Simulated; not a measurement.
**Al: geometry relaxation (part 1 of 3)**

- system: Al (slab, 25 atoms in the cell)
- method: DFT PBE+D3(BJ), scalar-relativistic, plane waves, PAW, no spin polarisation

The structure derives from an entry of the Crystallography Open Database. The input holds or restrains some coordinates. Forces given for the steps count only the free coordinates. It belongs to a series of runs on one base structure; here: Al put near a bridge Al-Al site. Figures and captions count atoms from 1; the log counts them from 0 in places.

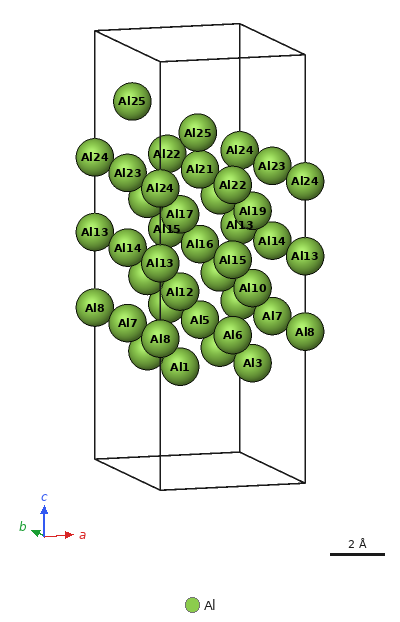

**Figure 1.** The starting structure (spheres-only view of the cell of the calculation, with the vacuum cut short, seen slightly off an axis; atoms are numbered from 1 in the order of the input). An atom can appear more than once, as a periodic image.

### Input
```yaml
crystal:
  lattice:
    - [5.6324246406, 0.0, 0.0]
    - [0.0, 7.9654513158, 0.0]
    - [0.0, 0.0, 26.0405308008]
  atoms:
    - { symbol: Al, position: [0.25, 0.25, 0.3264142373] }
    - { symbol: Al, position: [0.25, 0.75, 0.3264142373] }
    - { symbol: Al, position: [0.75, 0.25, 0.3264142373] }
    - { symbol: Al, position: [0.75, 0.75, 0.3264142373] }
    - { symbol: Al, position: [0.5, 0.5, 0.3804878724] }
    - { symbol: Al, position: [0.5, 0.0, 0.3804878724] }
    - { symbol: Al, position: [0.0, 0.5, 0.3804878724] }
    - { symbol: Al, position: [0.0, 0.0, 0.3804878724] }
    - { symbol: Al, position: [0.75, 0.75, 0.4345615075] }
    - { symbol: Al, position: [0.75, 0.25, 0.4345615075] }
    - { symbol: Al, position: [0.25, 0.75, 0.4345615075] }
    - { symbol: Al, position: [0.25, 0.25, 0.4345615075] }
    - { symbol: Al, position: [0.0, 0.0, 0.4891298101] }
    - { symbol: Al, position: [0.0, 0.5, 0.4891298101] }
    - { symbol: Al, position: [0.5, 0.0, 0.4891298101] }
    - { symbol: Al, position: [0.5, 0.5, 0.4891298101] }
    - { symbol: Al, position: [0.25, 0.25, 0.5457253398] }
    - { symbol: Al, position: [0.25, 0.75, 0.5457253398] }
    - { symbol: Al, position: [0.75, 0.25, 0.5457253398] }
    - { symbol: Al, position: [0.75, 0.75, 0.5457253398] }
    - { symbol: Al, position: [0.5, 0.5, 0.5967133376] }
    - { symbol: Al, position: [0.5, 0.0, 0.5967133376] }
    - { symbol: Al, position: [0.0, 0.5, 0.5967133376] }
    - { symbol: Al, position: [0.0, 0.0, 0.5967133376] }
    - { symbol: Al, position: [0.2606526059, 1.0043939758, 0.6742847211] }
basis:
  ecutwfc: 420
kpoints:
  mp_grid: { grid: [5, 4, 1] }
hamiltonian:
  xc: pbe
  dispersion: d3bj
scf:
  occupations: { method: gaussian, width: 0.1 }
output:
  forces: true
  eigenvalues: true
  write_density: true
  write_potential: true
  elf: true
  volumetric_format: npy
relax:
  adjacent_minimum: "off"
  f_tol: 0.02
  max_steps: 70
  constraints: [{ sites: [0, 1, 2, 3, 4, 5, 6, 7, 8, 9, 10, 11] }]
efield:
  axis: 3
  dipole_correction: true
  ramp_width: 0.04
```

Run as:
```bash
dft run input.yaml --threads 4 --pin off --max-ram 10240MiB --backend cpu --events-out ev --progress --plain --runs-dir out
```

### Output
```
Engine: dft, x86_64-unknown-linux-gnu
Pseudopotentials: kind: paw
Pseudopotential: Al, paw, valence charge 3, recommended cutoff 420 eV (normal), Al.paw
Functional definition: PBE
  parameter kappa = 0.804
  parameter beta = 0.06672455060314922
  exchange = pbe_x(kappa = kappa, mu = beta*pi^2/3)
  correlation = pbe_c(beta = beta)
Crystal: 25 atoms, lattice volume = 1168.303 Å³
Basis set: ecut = 420 eV, 22887 PW (Γ), exchange–correlation on 80×108×360 points (8 copies of the dense FFT grid, shifted against one another)
Bands: 63, of which v1, the nominal top of the filled ones, is band 38 counted from 1 (37 counted from 0)
Symmetry: 1 space group operations
Space group: P1 (ITA 1), of the structure as read, at distance tolerance 1.1e-4 Å
k-points: 11 of 20 (time reversal used)
Non-local potential: Al, projectors of the file, l = 0: 2, l = 1: 2, l = 2: 1
PAW form: soft (Blöchl's): semilocal exchange-correlation on the pseudo side does not see the compensation charge
PAW one-centre angular grid: Al, 110 points (default); XC on 64 Gauss nodes
Initial density: superposition of atomic densities (neutral atoms: chi_scale 0, normalization atom), corrected by the library's trained network
Initial wavefunctions: pseudopotential atomic-orbital guess
Functional: x = pbe(κ = 0.804, μ = 0.2195149727645171), c = pbe(β = 0.06672455060314922)
SCF iter   1: F=—  HF=-13436.828996 eV  |F-HF|=—  |Δ(HF+E_count)|=         —  Δρ=1.78e-3  dr2=1.42e-1  ethr=1.77e-3  p=-0.079 e·Å  D=-1.23e-2 V/Å  ΔV_dip=0.32 eV  dr2_dipole=1.70e-2  V_vac-E_F(+/−)=4.28/3.96 eV  ⟨swp⟩=11.2  Hψ=4459  notcnv=0  defer=3
efield: sawtooth ramp at fractional position 0.9803 (placed from the atoms, in the widest stretch of the axis that holds none; the zero of the levels goes with the place), width 0.0400; the density the first Hamiltonian is built on has a dipole p = -0.079 e·Å; the dipole correction subtracts the counter field D = -1.23e-2 V/Å, which shifts the + side's vacuum level by +0.32 eV against the − side's; the planar-averaged density in the ramp window peaks in size at 7.9e-6 e/Å³
preconditioner: auto → LDOS  [metal: Δε(μ)=0.046 eV  Ē_g=6.218 eV  σ=0.100 eV  W_gap=0.24  n_scr=108 (ndim 8)  ℏωp=9.4 eV  f_vac=0.519  D(μ)=12.66/eV (n_scr^D=54)  β→1.0]
SCF iter   2: F=—  HF=-13436.808284 eV  |F-HF|=—  |Δ(HF+E_count)|=   2.07e-2  Δρ=7.38e-4  dr2=1.17e-2  ethr=1.89e-4  p=-0.024 e·Å  D=-3.78e-3 V/Å  ΔV_dip=0.10 eV  dr2_dipole=6.66e-4  V_vac-E_F(+/−)=4.03/3.93 eV  ⟨swp⟩=2.5  Hψ=1107  notcnv=0  defer=40
SCF iter   3: F=—  HF=-13436.809719 eV  |F-HF|=—  |Δ(HF+E_count)|=   1.43e-3  Δρ=1.80e-4  dr2=1.46e-3  ethr=1.56e-5  p=-0.031 e·Å  D=-4.83e-3 V/Å  ΔV_dip=0.13 eV  dr2_dipole=1.55e-5  V_vac-E_F(+/−)=4.05/3.93 eV  ⟨swp⟩=2.0  Hψ=874  notcnv=0  defer=40
SCF iter   4: F=—  HF=-13436.810158 eV  |F-HF|=—  |Δ(HF+E_count)|=   4.39e-4  Δρ=5.21e-5  dr2=8.97e-5  ethr=1.94e-6  p=-0.029 e·Å  D=-4.54e-3 V/Å  ΔV_dip=0.12 eV  dr2_dipole=3.67e-6  V_vac-E_F(+/−)=4.04/3.92 eV  ⟨swp⟩=2.1  Hψ=968  notcnv=0  defer=40
SCF iter   5: F=—  HF=-13436.810191 eV  |F-HF|=—  |Δ(HF+E_count)|=   3.32e-5  Δρ=1.73e-5  dr2=1.19e-5  ethr=1.20e-7  p=-0.029 e·Å  D=-4.44e-3 V/Å  ΔV_dip=0.12 eV  dr2_dipole=1.02e-8  V_vac-E_F(+/−)=4.03/3.92 eV  ⟨swp⟩=2.1  Hψ=877  notcnv=0  defer=40
SCF iter   6: F=-13436.810195 eV  HF=-13436.810194 eV  |F-HF|=4.55e-7  |Δ(HF+E_count)|=   3.12e-6  Δρ=3.71e-6  dr2=3.71e-7  ethr=1.33e-8  p=-0.029 e·Å  D=-4.42e-3 V/Å  ΔV_dip=0.12 eV  dr2_dipole=1.48e-9  V_vac-E_F(+/−)=4.03/3.91 eV  ⟨swp⟩=43.8  Hψ=8253  notcnv=0
SCF 1 converged in 6 iterations: F = -13436.810195 eV  dr2 = 3.71e-7
  greatest PAW one-centre occupation: 0.553 electrons in one spin orbital (limit 2), on the Al atom at site 24 (counted from 0), in its partial waves of l = 0
relax step   1: F+E_penalty+E_count = -13436.81019477 eV  Δ(F+E_penalty+E_count) = +0.000e0 eV  max|allowed force component| = 9.314e-1 eV/Å  Δτ_max = 0.0000 Å  (6 SCF iters, dr2 threshold 1.00e-5 eV, accepted)
Initial density: handed on by an earlier stage of this run
Initial wavefunctions: those handed on with the density
iter 1 solved again at ethr=1.33e-4 eV; its pass at ethr=3.10e-3 eV (dr2=1.00e-1 eV) is discarded
SCF iter   1: F=—  HF=-13436.936188 eV  |F-HF|=—  |Δ(HF+E_count)|=         —  Δρ=1.28e-3  dr2=8.48e-2  ethr=1.33e-4  p=-0.029 e·Å  D=-4.42e-3 V/Å  ΔV_dip=0.12 eV  dr2_dipole=1.26e-2  V_vac-E_F(+/−)=4.02/3.90 eV  ⟨swp⟩=1.0  Hψ=2187  notcnv=0  defer=147
efield: sawtooth ramp at fractional position 0.9803 (handed on by an earlier solve), width 0.0400; the density the first Hamiltonian is built on has a dipole p = -0.029 e·Å; the dipole correction subtracts the counter field D = -4.42e-3 V/Å, which shifts the + side's vacuum level by +0.12 eV against the − side's; the planar-averaged density in the ramp window peaks in size at 6.0e-8 e/Å³
preconditioner: auto → LDOS  [metal: Δε(μ)=0.011 eV  Ē_g=6.204 eV  σ=0.100 eV  W_gap=0.06  n_scr=108 (ndim 8)  ℏωp=9.4 eV  f_vac=0.518  D(μ)=14.67/eV (n_scr^D=72)  β→1.0]
SCF iter   2: F=—  HF=-13436.922625 eV  |F-HF|=—  |Δ(HF+E_count)|=   1.36e-2  Δρ=8.31e-4  dr2=2.00e-2  ethr=1.13e-4  p=-0.025 e·Å  D=-3.84e-3 V/Å  ΔV_dip=0.10 eV  dr2_dipole=2.66e-4  V_vac-E_F(+/−)=4.01/3.91 eV  ⟨swp⟩=2.0  Hψ=885  notcnv=0  defer=147
SCF iter   3: F=—  HF=-13436.920317 eV  |F-HF|=—  |Δ(HF+E_count)|=   2.31e-3  Δρ=1.78e-4  dr2=1.60e-3  ethr=2.66e-5  p=-0.022 e·Å  D=-3.40e-3 V/Å  ΔV_dip=0.09 eV  dr2_dipole=1.68e-4  V_vac-E_F(+/−)=4.00/3.91 eV  ⟨swp⟩=2.2  Hψ=991  notcnv=0  defer=147
SCF iter   4: F=—  HF=-13436.920040 eV  |F-HF|=—  |Δ(HF+E_count)|=   2.77e-4  Δρ=3.90e-5  dr2=5.85e-5  ethr=2.13e-6  p=-0.022 e·Å  D=-3.40e-3 V/Å  ΔV_dip=0.09 eV  dr2_dipole=5.62e-6  V_vac-E_F(+/−)=4.00/3.91 eV  ⟨swp⟩=2.0  Hψ=994  notcnv=0  defer=147
SCF iter   5: F=-13436.920047 eV  HF=-13436.920045 eV  |F-HF|=1.47e-6  |Δ(HF+E_count)|=   5.07e-6  Δρ=1.12e-5  dr2=2.58e-6  ethr=7.23e-8  p=-0.022 e·Å  D=-3.43e-3 V/Å  ΔV_dip=0.09 eV  dr2_dipole=2.38e-8  V_vac-E_F(+/−)=4.00/3.91 eV  ⟨swp⟩=32.6  Hψ=8923  notcnv=0
SCF 2 converged in 5 iterations: F = -13436.920047 eV  dr2 = 2.58e-6
relax step   2: F+E_penalty+E_count = -13436.92004665 eV  Δ(F+E_penalty+E_count) = -1.099e-1 eV  max|allowed force component| = 1.925e-1 eV/Å  Δτ_max = 0.0847 Å  (5 SCF iters, dr2 threshold 5.42e-5 eV, accepted)
[... from here on the SCF iterations and repeated set-up lines of each step are left out, up to the last step ...]
SCF 3 converged in 5 iterations: F = -13436.930007 eV  dr2 = 6.52e-7
relax step   3: F+E_penalty+E_count = -13436.93000713 eV  Δ(F+E_penalty+E_count) = -9.960e-3 eV  max|allowed force component| = 4.418e-2 eV/Å  Δτ_max = 0.0467 Å  (5 SCF iters, dr2 threshold 2.32e-6 eV, accepted)
SCF 4 converged in 7 iterations: F = -13436.949108 eV  dr2 = 1.21e-8
relax step   4: F+E_penalty+E_count = -13436.94910756 eV  Δ(F+E_penalty+E_count) = -1.910e-2 eV  max|allowed force component| = 1.337e-1 eV/Å  Δτ_max = 0.2000 Å  (7 SCF iters, accepted)
SCF 5 converged in 6 iterations: F = -13436.996614 eV  dr2 = 1.58e-7
relax step   5: F+E_penalty+E_count = -13436.99661427 eV  Δ(F+E_penalty+E_count) = -4.751e-2 eV  max|allowed force component| = 2.369e-1 eV/Å  Δτ_max = 0.1950 Å  (6 SCF iters, dr2 threshold 1.12e-6 eV, accepted)
SCF 6 converged in 4 iterations: F = -13437.073777 eV  dr2 = 3.22e-5
relax step   6: F+E_penalty+E_count = -13437.07377684 eV  Δ(F+E_penalty+E_count) = -7.716e-2 eV  max|allowed force component| = 3.490e-1 eV/Å  Δτ_max = 0.1948 Å  (4 SCF iters, dr2 threshold 5.61e-5 eV, accepted)
SCF 7 converged in 4 iterations: F = -13437.176689 eV  dr2 = 2.43e-5
relax step   7: F+E_penalty+E_count = -13437.17668940 eV  Δ(F+E_penalty+E_count) = -1.029e-1 eV  max|allowed force component| = 4.508e-1 eV/Å  Δτ_max = 0.1938 Å  (4 SCF iters, dr2 threshold 1.00e-4 eV, accepted)
SCF 8 converged in 4 iterations: F = -13437.292992 eV  dr2 = 2.18e-5
relax step   8: F+E_penalty+E_count = -13437.29299164 eV  Δ(F+E_penalty+E_count) = -1.163e-1 eV  max|allowed force component| = 5.059e-1 eV/Å  Δτ_max = 0.1935 Å  (4 SCF iters, dr2 threshold 1.00e-4 eV, accepted)
SCF 9 converged in 4 iterations: F = -13437.417633 eV  dr2 = 4.28e-5
relax step   9: F+E_penalty+E_count = -13437.41763289 eV  Δ(F+E_penalty+E_count) = -1.246e-1 eV  max|allowed force component| = 5.067e-1 eV/Å  Δτ_max = 0.1950 Å  (4 SCF iters, dr2 threshold 1.00e-4 eV, accepted)
SCF 10 converged in 4 iterations: F = -13437.567944 eV  dr2 = 9.10e-5
relax step  10: F+E_penalty+E_count = -13437.56794370 eV  Δ(F+E_penalty+E_count) = -1.503e-1 eV  max|allowed force component| = 5.437e-1 eV/Å  Δτ_max = 0.1959 Å  (4 SCF iters, dr2 threshold 1.00e-4 eV, accepted)
SCF 11 converged in 5 iterations: F = -13437.733307 eV  dr2 = 5.10e-6
relax step  11: F+E_penalty+E_count = -13437.73330680 eV  Δ(F+E_penalty+E_count) = -1.654e-1 eV  max|allowed force component| = 5.104e-1 eV/Å  Δτ_max = 0.1950 Å  (5 SCF iters, dr2 threshold 1.00e-4 eV, accepted)
SCF 12 converged in 5 iterations: F = -13437.862198 eV  dr2 = 6.20e-6
relax step  12: F+E_penalty+E_count = -13437.86219757 eV  Δ(F+E_penalty+E_count) = -1.289e-1 eV  max|allowed force component| = 2.446e-1 eV/Å  Δτ_max = 0.1996 Å  (5 SCF iters, dr2 threshold 1.00e-4 eV, accepted)
SCF 13 converged in 5 iterations: F = -13437.926782 eV  dr2 = 7.36e-6
relax step  13: F+E_penalty+E_count = -13437.92678187 eV  Δ(F+E_penalty+E_count) = -6.458e-2 eV  max|allowed force component| = 6.151e-2 eV/Å  Δτ_max = 0.2000 Å  (5 SCF iters, dr2 threshold 1.37e-5 eV, accepted)
SCF 14 converged in 6 iterations: F = -13437.934519 eV  dr2 = 9.94e-8
relax step  14: F+E_penalty+E_count = -13437.93451949 eV  Δ(F+E_penalty+E_count) = -7.738e-3 eV  max|allowed force component| = 1.373e-2 eV/Å  Δτ_max = 0.0818 Å  (6 SCF iters, accepted)
SCF iter   1: F=—  HF=-13437.934733 eV  |F-HF|=—  |Δ(HF+E_count)|=         —  Δρ=2.62e-4  dr2=1.21e-3  ethr=1.73e-5  p=-0.025 e·Å  D=-3.92e-3 V/Å  ΔV_dip=0.10 eV  dr2_dipole=6.56e-8  V_vac-E_F(+/−)=4.13/4.03 eV  ⟨swp⟩=2.0  Hψ=1405  notcnv=0  defer=177
efield: sawtooth ramp at fractional position 0.9803 (handed on by an earlier solve), width 0.0400; the density the first Hamiltonian is built on has a dipole p = -0.025 e·Å; the dipole correction subtracts the counter field D = -3.92e-3 V/Å, which shifts the + side's vacuum level by +0.10 eV against the − side's; the planar-averaged density in the ramp window peaks in size at 4.4e-8 e/Å³
preconditioner: auto → LDOS  [metal: Δε(μ)=0.032 eV  Ē_g=6.251 eV  σ=0.100 eV  W_gap=0.18  n_scr=108 (ndim 8)  ℏωp=9.4 eV  f_vac=0.530  D(μ)=14.49/eV (n_scr^D=72)  β→1.0]
SCF iter   2: F=—  HF=-13437.934454 eV  |F-HF|=—  |Δ(HF+E_count)|=   2.79e-4  Δρ=5.51e-5  dr2=7.70e-5  ethr=1.61e-6  p=-0.025 e·Å  D=-3.91e-3 V/Å  ΔV_dip=0.10 eV  dr2_dipole=7.42e-6  V_vac-E_F(+/−)=4.13/4.03 eV  ⟨swp⟩=2.0  Hψ=1049  notcnv=0  defer=177
SCF iter   3: F=—  HF=-13437.934854 eV  |F-HF|=—  |Δ(HF+E_count)|=   4.00e-4  Δρ=1.61e-5  dr2=1.24e-5  ethr=1.03e-7  p=-0.025 e·Å  D=-3.94e-3 V/Å  ΔV_dip=0.10 eV  dr2_dipole=5.42e-7  V_vac-E_F(+/−)=4.13/4.03 eV  ⟨swp⟩=2.0  Hψ=893  notcnv=0  defer=177
SCF iter   4: F=—  HF=-13437.934857 eV  |F-HF|=—  |Δ(HF+E_count)|=   2.47e-6  Δρ=6.28e-6  dr2=1.45e-6  ethr=1.66e-8  p=-0.025 e·Å  D=-3.94e-3 V/Å  ΔV_dip=0.10 eV  dr2_dipole=1.02e-7  V_vac-E_F(+/−)=4.13/4.03 eV  ⟨swp⟩=2.1  Hψ=925  notcnv=0  defer=177
SCF iter   5: F=—  HF=-13437.934857 eV  |F-HF|=—  |Δ(HF+E_count)|=   2.19e-7  Δρ=2.17e-6  dr2=1.75e-7  ethr=1.93e-9  p=-0.025 e·Å  D=-3.94e-3 V/Å  ΔV_dip=0.10 eV  dr2_dipole=1.79e-8  V_vac-E_F(+/−)=4.13/4.03 eV  ⟨swp⟩=2.5  Hψ=1022  notcnv=0  defer=177
SCF iter   6: F=-13437.934857 eV  HF=-13437.934857 eV  |F-HF|=1.52e-8  |Δ(HF+E_count)|=   1.27e-7  Δρ=4.57e-7  dr2=8.74e-9  ethr=1.33e-10  p=-0.025 e·Å  D=-3.94e-3 V/Å  ΔV_dip=0.10 eV  dr2_dipole=8.41e-10  V_vac-E_F(+/−)=4.13/4.03 eV  ⟨swp⟩=20.8  Hψ=6128  notcnv=0
SCF 15 converged in 6 iterations: F = -13437.934857 eV  dr2 = 8.74e-9
relax step  15: F+E_penalty+E_count = -13437.93485719 eV  Δ(F+E_penalty+E_count) = -3.377e-4 eV  max|allowed force component| = 6.914e-3 eV/Å  Δτ_max = 0.0212 Å  (6 SCF iters, accepted)
```

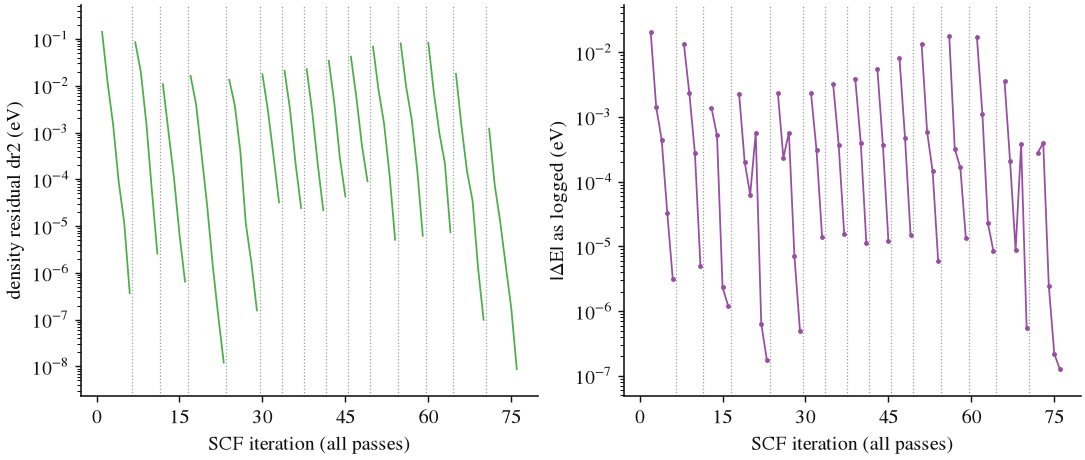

**Figure 2.** Convergence of the self-consistent field: density residual dr2 and size of the energy change against the SCF iteration. The dotted lines part the SCF passes of the relaxation: geometry steps, rejected trials and re-solves on a re-selected basis. The 15 passes take 4 to 7 iterations each, 76 in all.

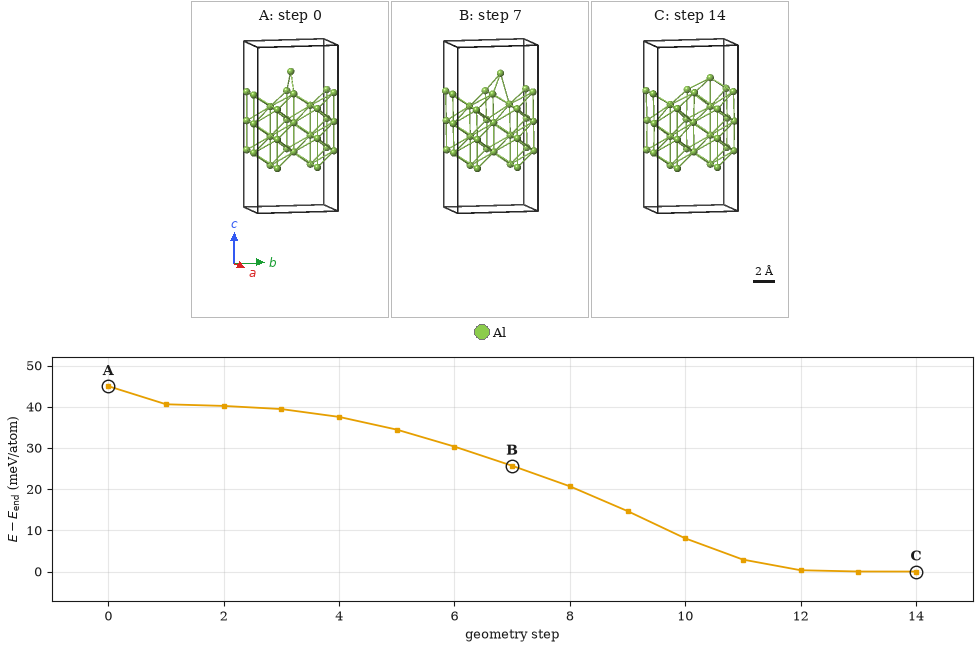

**Figure 3.** Frames of the restrained relaxation (ball-and-stick view of the cell of the calculation, with the vacuum cut short (origin shifted), seen slightly off an axis) above the curves, on which the letters mark them (the first geometry is step 0 here and step 1 in the log).

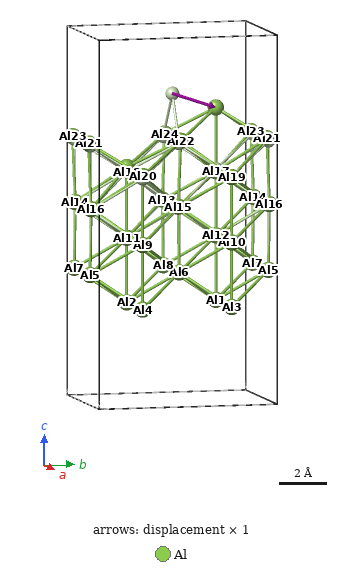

**Figure 4.** Start (faint) and end (solid) with the displacements as pink arrows, at true length (ball-and-stick view of the cell of the calculation, with the vacuum cut short (origin shifted), seen slightly off an axis). After 14 geometry steps the energy has fallen by 45.0 meV per atom. The largest force component goes from 0.93 to 0.0069 eV/Å. The atom that moves furthest is Al25 (2.07 Å). The cell doesn't change. Among the contacts that change: Al23–Al25 4.671 → 2.701 Å, Al21–Al25 4.635 → 2.700 Å, Al17–Al25 3.878 → 2.781 Å, Al22–Al25 2.429 → 2.701 Å. New bonds form: Al17–Al25 (3.88 → 2.78 Å), Al21–Al25 (4.63 → 2.70 Å), Al23–Al25 (4.67 → 2.70 Å). Among the angles that change: Al22–Al25–Al24 69.7° → 63.6°. (Atoms are counted from 1 in the order of the input.)

Time and hardware: the PBE+D3(BJ) relaxation behind this (25 atoms in its input) needed 2.1 min of wall time on 4 threads of AMD EPYC 9R45 (Zen 5), with a peak memory of 2.1 GiB. The host was shared with other jobs. The program was a development build.
